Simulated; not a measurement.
**A convergence test on CuCl (Nantokite): wavefunction cutoff**

Wanted: the cheapest wavefunction cutoff that holds the PBE gap of CuCl (Nantokite).

Program: an electronic-structure code. Level of theory: DFT, PBE, plane waves, PAW; PAW set soft_1. Results are calculated unless marked as measured.

The database entry behind the starting cell differs from later determinations by our own check (0.1 to 0.3 % short, probably kX units), so it need not match the best structure at ambient conditions.

### 1. Starting point

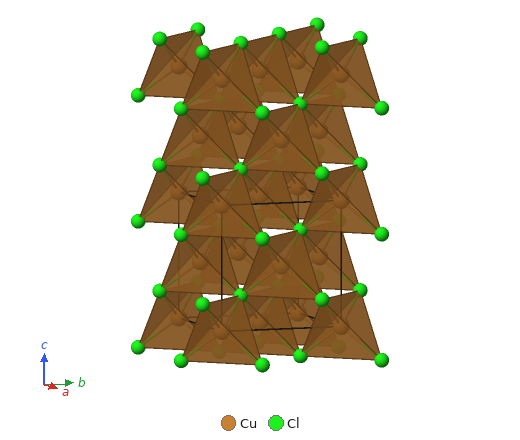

Start, viewed slightly off an axis; copper orange, chlorine green. 1×1×2 cells are drawn. This picture shows the conventional cell, with its axes. Some periodic images of atoms are drawn too.

The cell and positions come from the Crystallography Open Database and are kept as given unless a step says otherwise.

### 2. Wavefunction cutoff: 190 eV

The input, input.yaml:

```yaml
crystal:
  lattice:
    - [0.0, 2.70285, 2.70285]
    - [2.70285, 0.0, 2.70285]
    - [2.70285, 2.70285, 0.0]
  atoms:
    - { symbol: Cu, position: [0.0, 0.0, 0.0] }
    - { symbol: Cl, position: [0.25, 0.25, 0.25] }
kpoints:
  mp_grid: { grid: [8, 8, 8] }
  band_path:
    path:
      - [0.0, 0.0, 0.0]
      - [-0.5, -0.5, 0.0]
      - [-0.375, -0.375, 0.25]
      - [-0.375, 0.0, 0.375]
      - [0.0, 0.0, 0.5]
      - [-0.5, -0.25, 0.25]
    npoints: 1
hamiltonian:
  xc: pbe
  pseudopotentials: { kind: paw, paw: { folder: soft_1 } }
scf:
  occupations: { method: fermi_dirac, width: 0.02 }
  n_extra_bands: 4
  max_iter: 80
output:
  eigenvalues: true
  write_density: true
  write_potential: true
  elf: true
  volumetric_format: npy
basis:
  ecutwfc: 190.0
```

Started as:

```console
> dft run input.yaml --threads 3 --pin off --max-ram 92160MiB --backend cuda --events-out ev --progress --plain --runs-dir out --devices 1 --max-vram 13GiB
```

Numbers of over 12 decimals in the logs are rounded to 6 here.

The log of the run:

```text
Warning: basis.ecutwfc = 190 eV is below the records' recommended 420 eV, and the density's cutoff is lower with it unless basis.ecutrho_ratio is high enough to keep the records' density cutoff: compare with a run at a higher cutoff
Warning: basis.ecutrho_ratio 4 (ecutrho = 760 eV, dense FFT grid 18×18×18): the grid does not resolve the core-correction charge of Cu (measure 0.08 e/Å^2.5); warned from 0.08. The energy and each atom's force then go with where the atoms sit on the grid: [figures from the program's tests cut] If this deck is also warned that a cutoff or its ratio is below what is recommended, mend that before anything below. First try basis.xc_grid, which is 1 on this run (the dense grid itself), where it is not refused (2, then 3). Above 1 the core-correction charge is laid on the exchange–correlation grid, and this warning is never given, whether or not the level is enough: [rest of the remark cut]
scf.n_extra_bands = 4 over 13 filled bands (N_el = 26.0): the run solves 17 bands
GPUs: using 1 of 1 available (devices: 1).
Engine: dft, x86_64-unknown-linux-gnu
Pseudopotentials: kind: paw
Pseudopotential: Cu, paw, valence charge 19, recommended cutoff 420 eV (normal), soft_1/Cu.paw
Pseudopotential: Cl, paw, valence charge 7, recommended cutoff 420 eV (normal), soft_1/Cl.paw
Functional definition: PBE
  parameter kappa = 0.804
  parameter beta = 0.066725
  exchange = pbe_x(kappa = kappa, mu = beta*pi^2/3)
  correlation = pbe_c(beta = beta)
device memory: the entry about to start is reckoned to put 0.6 GiB on a device that reports 43.4 GiB free (of which the cap on the GPU budget leaves the run 13.0 GiB)
GPU FFT provider: cuFFT
GPU libraries: cuBLAS 13.8.2, cuFFT 12.4.0, cuSOLVER 12.3.4
Crystal: 2 atoms, lattice volume = 39.491 Å³
Basis set: ecut = 190 eV, 259 PW (Γ)
Bands: 17, of which v1, the nominal top of the filled ones, is band 13 counted from 1 (12 counted from 0)
Symmetry: 24 space group operations
Space group: F-43m (ITA 216), of the structure as read, at distance tolerance 3.4e-5 Å
k-points: 29 of 512 (time reversal used)
Non-local potential: Cu, projectors of the file, l = 0: 3, l = 1: 2, l = 2: 3, l = 3: 1
Non-local potential: Cl, projectors of the file, l = 0: 2, l = 1: 2, l = 2: 1
PAW form: soft (Blöchl's): semilocal exchange-correlation on the pseudo side does not see the compensation charge
PAW one-centre angular grid: Cu, 590 points (default); XC on 64 Gauss nodes
PAW one-centre angular grid: Cl, 110 points (default); XC on 64 Gauss nodes
Initial density: superposition of atomic densities (chi_scale 0.1, normalization cell, long waves kept (reshape's long-wave potential 0.00 eV rms))
Initial wavefunctions: pseudopotential atomic-orbital guess
GPU buffer pool allocated for 5832 grid points (all kernels)
GPU transforms: local potential and band sums: pruned to the plane-wave sphere, on 18×18×18
Functional: x = pbe(κ = 0.804, μ = 0.219515), c = pbe(β = 0.066725)
SCF iter   1: F=—  HF=-7693.893741 eV  |F-HF|=—  |Δ(HF+E_count)|=         —  Δρ=5.31e-2  dr2=1.17e0  ethr=3.10e-3  ⟨swp⟩=5.0  Hψ=2437  notcnv=0
preconditioner: auto → none  [insulator: Δε(μ)=1.800 eV  Ē_g=11.460 eV  σ=0.020 eV  W_gap=1.00  n_scr=14 (ndim 8)  ℏωp=25.1 eV  f_vac=0.118  D(μ)=0.00/eV (n_scr^D=0)  ε∞_Penn≈5.8]
SCF iter   2: F=—  HF=-7692.653140 eV  |F-HF|=—  |Δ(HF+E_count)|=    1.24e0  Δρ=2.46e-2  dr2=2.54e-1  ethr=3.10e-3  ⟨swp⟩=3.6  Hψ=1230  notcnv=0
SCF iter   3: F=—  HF=-7692.462828 eV  |F-HF|=—  |Δ(HF+E_count)|=   1.90e-1  Δρ=1.48e-2  dr2=5.36e-2  ethr=9.78e-4  ⟨swp⟩=2.0  Hψ=870  notcnv=0
SCF iter   4: F=—  HF=-7692.437819 eV  |F-HF|=—  |Δ(HF+E_count)|=   2.50e-2  Δρ=7.83e-3  dr2=1.37e-2  ethr=2.06e-4  ⟨swp⟩=2.7  Hψ=1205  notcnv=0
SCF iter   5: F=—  HF=-7692.434602 eV  |F-HF|=—  |Δ(HF+E_count)|=   3.22e-3  Δρ=1.15e-3  dr2=3.59e-4  ethr=5.27e-5  ⟨swp⟩=2.0  Hψ=754  notcnv=0
SCF iter   6: F=—  HF=-7692.434618 eV  |F-HF|=—  |Δ(HF+E_count)|=   1.59e-5  Δρ=1.16e-4  dr2=7.34e-6  ethr=1.38e-6  ⟨swp⟩=1.9  Hψ=591  notcnv=0
SCF iter   7: F=—  HF=-7692.434672 eV  |F-HF|=—  |Δ(HF+E_count)|=   5.38e-5  Δρ=1.44e-5  dr2=5.35e-8  ethr=3.85e-10  ⟨swp⟩=2.2  Hψ=1780  notcnv=0
SCF iter   8: F=-7692.434672 eV  HF=-7692.434672 eV  |F-HF|=1.96e-9  |Δ(HF+E_count)|=   1.65e-8  Δρ=2.81e-6  dr2=2.06e-9  ethr=2.06e-10  ⟨swp⟩=1.0  Hψ=1325  notcnv=0
SCF 1 converged in 8 iterations: F = -7692.434672 eV  dr2 = 2.06e-9
[...]
device memory: the entry about to start is reckoned to put 0.6 GiB on a device that reports 43.4 GiB free (of which the cap on the GPU budget leaves the run 13.0 GiB)
NSCF: frozen V_eff on 6 k-points
SCF converged after 8 iterations
Free energy (F): -7692.434672 eV
Harris-Foulkes:  -7692.434672 eV  (|F-HF|=1.96e-9)
Internal energy: -7692.434672 eV  (E = F + TS)
E sigma→0 (E₀):  -7692.434672 eV
Fermi energy:    7.117879 eV
--- Per-component energies (eV) ---
  E_band       = -545.927137
  E_kinetic    = 430.927019
  E_local      = -6347.056110  (includes V_loc(G=0)·N_el)
  E_nonlocal   = 996.864363
  E_hartree    = 2730.764001
  E_xc         = -174.647455
  E_vxc        = -203.152337  (∫ρ·V_xc dr)
  E_paw        = -2541.459301  (= ΣΔE_a)
  E_vpaw       = -885.006616  (= ΣTr[D̂ρ^β])
  E_aug_tail   = -0.027349  (compensation charges beyond the density's cutoff)
  E_ewald      = -2787.799838
  E_smearing   = -0.000000  (= −TS)
  E_closure    = 0.000000  (closes the sum)
  Σ components = -7692.434672   (vs F -7692.434672, Δ=0.00e0)
--- Band table (eV; the first three rows and the last of 29) ---
  k-point 0: bands = [... 9 lower, 4.4911, 6.0135, 6.0135, 6.0135, 8.0425, 14.3496, 14.3496, 14.3496]
  k-point 1: bands = [... 9 lower, 4.6769, 5.8608, 6.0135, 6.0135, 8.7236, 14.1085, 14.5877, 14.5877]
  k-point 2: bands = [... 9 lower, 4.6274, 5.3279, 5.9285, 5.9285, 9.8119, 13.6035, 14.8983, 14.8983]
  k-point 28: bands = [... 9 lower, 4.7732, 4.8168, 5.0971, 5.5155, 12.2959, 13.0697, 15.0643, 15.1602]
```

Elapsed: 6.1 s, on 1 × NVIDIA H100 80GB HBM3 (shared by 6 runs) with 3 threads of AMD EPYC 7R13 (Zen 3), shared host; peak memory 0.88 GiB; 3 s of CPU time.

The column dr2 measures how far the density is from self-consistency, as an energy; F and HF (Harris–Foulkes) agree once it is small.

This step gave:

| Quantity | Value |
| --- | --- |
| gap | 1.899 eV |
| valence top at | k = (0.000, 0.125, -0.125) |
| conduction bottom at | Γ |
| least direct gap | 2.029 eV |

The gap is indirect, with the least direct gap 0.13 eV higher.

### 3. Wavefunction cutoff: 290 eV

input.yaml: that of step 2 with these lines changed.

```diff
@@ -23,3 +23,3 @@
 scf:
-  occupations: { method: fermi_dirac, width: 0.02 }
+  occupations: { method: fixed }
   n_extra_bands: 4
@@ -28,7 +28,3 @@
   eigenvalues: true
-  write_density: true
-  write_potential: true
-  elf: true
-  volumetric_format: npy
 basis:
-  ecutwfc: 190.0
+  ecutwfc: 290.0
```

The log of the run:

```text
[...]
GPUs: using 1 of 1 available (devices: 1).
[...]
GPU FFT provider: cuFFT
GPU libraries: cuBLAS 13.8.2, cuFFT 12.4.0, cuSOLVER 12.3.4
Crystal: 2 atoms, lattice volume = 39.491 Å³
Basis set: ecut = 290 eV, 459 PW (Γ)
Bands: 17, of which v1, the nominal top of the filled ones, is band 13 counted from 1 (12 counted from 0)
Symmetry: 24 space group operations
[...]
E sigma→0 (E₀):  -7705.241733 eV
Fermi energy:    7.235966 eV
[...]
--- Band table (eV; the first three rows and the last of 29) ---
  k-point 0: bands = [... 9 lower, 5.7421, 7.2360, 7.2360, 7.2360, 7.8463, 13.9929, 13.9929, 13.9929]
  k-point 1: bands = [... 9 lower, 5.7334, 6.8671, 7.1660, 7.1660, 8.5059, 13.6517, 14.1979, 14.1979]
  k-point 2: bands = [... 9 lower, 5.7337, 6.3951, 6.9810, 6.9810, 9.5093, 13.3279, 14.4934, 14.4934]
  k-point 28: bands = [... 9 lower, 5.6508, 5.9159, 6.1122, 6.4442, 12.3260, 12.5307, 14.7181, 15.0620]
[key lines of the parts left out:]
SCF converged after 9 iterations
Free energy (F): -7705.241733 eV
```

The job ended after 6.8 s (1 × NVIDIA H100 80GB HBM3 (shared by 6 runs) with 3 threads; peak memory 0.88 GiB; 3 s of CPU time).

This step gave:

```
gap                  : 0.6104 eV
valence top at       : Γ
conduction bottom at : Γ
least direct gap     : 0.6104 eV
```

The gap is 0.610 eV, −1.289 eV from the run before at this level.

### 4. Wavefunction cutoff: 420 eV (the default)

input.yaml, the sections that differ from step 3:

```yaml
kpoints:
  mp_grid: { grid: [8, 8, 8] }
  band_path:
    path:
      - [[0.0, 0.0, 0.0], [-0.5, -0.5, 0.0], [-0.375, -0.375, 0.25]]
      - [[-0.375, 0.0, 0.375], [0.0, 0.0, 0.0], [0.0, 0.0, 0.5], [-0.5, -0.25, 0.25], [-0.5, -0.5, 0.0]]
    npoints: 10
scf:
  occupations: { method: fermi_dirac, width: 0.02 }
  n_extra_bands: 4
output:
  eigenvalues: true
  write_density: true
  write_potential: true
  elf: true
  volumetric_format: npy
# crystal, hamiltonian: as in step 3
# basis: removed
```

The log of the run:

```text
[...]
GPUs: using 1 of 1 available (devices: 1).
[...]
GPU FFT provider: cuFFT
GPU libraries: cuBLAS 13.8.2, cuFFT 12.4.0, cuSOLVER 12.3.4
Crystal: 2 atoms, lattice volume = 39.491 Å³
Basis set: ecut = 420 eV, 749 PW (Γ)
Bands: 17, of which v1, the nominal top of the filled ones, is band 13 counted from 1 (12 counted from 0)
Symmetry: 24 space group operations
[...]
E sigma→0 (E₀):  -7705.438248 eV
Fermi energy:    7.576662 eV
[...]
--- Band table (eV; the first three rows and the last of 29) ---
  k-point 0: bands = [... 9 lower, 5.7970, 7.2934, 7.2934, 7.2934, 7.8351, 13.9404, 13.9404, 13.9404]
  k-point 1: bands = [... 9 lower, 5.7880, 6.9217, 7.2202, 7.2202, 8.4989, 13.6083, 14.1394, 14.1394]
  k-point 2: bands = [... 9 lower, 5.7887, 6.4517, 7.0365, 7.0365, 9.4948, 13.3035, 14.4425, 14.4425]
  k-point 28: bands = [... 9 lower, 5.7048, 5.9724, 6.1718, 6.5042, 12.3308, 12.4976, 14.6883, 15.0641]
[key lines of the parts left out:]
SCF converged after 10 iterations
Free energy (F): -7705.438248 eV
```

Wall time 5.5 s (1 × NVIDIA H100 80GB HBM3 (shared by 6 runs) with 3 threads); peak memory 0.9 GiB; 3 s of CPU time.

Numbers from this step:

```yaml
gap: 0.5417 eV
valence_top_at: Γ
conduction_bottom_at: Γ
least_direct_gap: 0.5417 eV
```

The gap is 0.542 eV, −0.069 eV from the run before at this level.

### 5. Wavefunction cutoff: 630 eV

input.yaml, the sections that differ from step 4:

```yaml
kpoints:
  mp_grid: { grid: [8, 8, 8] }
  band_path:
    path:
      - [0.0, 0.0, 0.0]
      - [-0.5, -0.5, 0.0]
      - [-0.375, -0.375, 0.25]
      - [-0.375, 0.0, 0.375]
      - [0.0, 0.0, 0.5]
      - [-0.5, -0.25, 0.25]
    npoints: 1
scf:
  occupations: { method: fixed }
  n_extra_bands: 4
  max_iter: 80
basis:
  ecutwfc: 630.0
# crystal, hamiltonian, output: as in step 4
```

The log of the run:

```text
[...]
GPUs: using 1 of 1 available (devices: 1).
[...]
GPU FFT provider: cuFFT
GPU libraries: cuBLAS 13.8.2, cuFFT 12.4.0, cuSOLVER 12.3.4
Crystal: 2 atoms, lattice volume = 39.491 Å³
Basis set: ecut = 630 eV, 1411 PW (Γ)
Bands: 17, of which v1, the nominal top of the filled ones, is band 13 counted from 1 (12 counted from 0)
Symmetry: 24 space group operations
[...]
E sigma→0 (E₀):  -7705.444719 eV
Fermi energy:    7.286287 eV
[...]
--- Band table (eV; the first three rows and the last of 29) ---
  k-point 0: bands = [... 9 lower, 5.7902, 7.2863, 7.2863, 7.2863, 7.8346, 13.9388, 13.9388, 13.9388]
  k-point 1: bands = [... 9 lower, 5.7813, 6.9151, 7.2131, 7.2131, 8.4979, 13.6070, 14.1379, 14.1379]
  k-point 2: bands = [... 9 lower, 5.7820, 6.4446, 7.0295, 7.0295, 9.4942, 13.3020, 14.4409, 14.4409]
  k-point 28: bands = [... 9 lower, 5.6981, 5.9654, 6.1645, 6.4969, 12.3276, 12.4978, 14.6865, 15.0606]
[key lines of the parts left out:]
SCF converged after 10 iterations
Free energy (F): -7705.444719 eV
```

The job ended after 9.7 s (1 × NVIDIA H100 80GB HBM3 (shared by 6 runs) with 3 threads; peak memory 0.89 GiB).

This step gave:

```
gap                  : 0.5483 eV
valence top at       : Γ
conduction bottom at : Γ
least direct gap     : 0.5483 eV
```

The gap is 0.548 eV, +0.007 eV from the run before at this level.

### 6. The series

Differences are against the last row; a negative gap means that bands overlap, and a run with a band path holds that path's time. Times are wall times on 1 × NVIDIA H100 80GB HBM3 (shared by 6 runs) with 3 threads of AMD EPYC 7R13 (Zen 3), shared host, good to a factor of about two.

```csv
wavefunction cutoff,gap (eV),direct gap (eV),gap error (eV),energy error (meV/atom),irreducible k,time
190 eV,1.899,2.029,+1.351,+6505.0,29,6.1 s
290 eV,0.610,0.610,+0.062,+101.5,29,6.8 s
420 eV,0.542,0.542,−0.007,+3.2,29,5.5 s
630 eV,0.548,0.548,+0.000,+0.0,29,9.7 s
```

### 7. Summary of results

```json
{"190 eV": "1.899 eV", "290 eV": "0.610 eV", "420 eV": "0.542 eV", "630 eV": "0.548 eV"}
```

What this shows: The gap holds to 0.02 eV from 420 eV on. At 190 eV the gap is off by +1.351 eV and the energy by +6505 meV/atom. The runs have no spin polarisation. For a closed low-spin shell that is the natural state; where a d or f shell is open it is a constraint, and the gap is then not the crystal's own.

[Paths, hosts, dates, memory and timing lines, banners, echoed tables and standing remarks are left out of the program output.]

[Logs are printed without paths, hosts, clocks, repeated set-up lines and the standing remarks that a program may print on its own settings, such as how far it seeks lower states.]

[Runs of the session that timed out or met a known fault of the program may be left out.]

[Cells called generated may have been cut or substituted from an entry of the Crystallography Open Database or the Materials Project.]

[Hosts, paths, dates, database ids (printed as entryN), source tags and the programs' standing remarks are cut or masked in the printed files.]
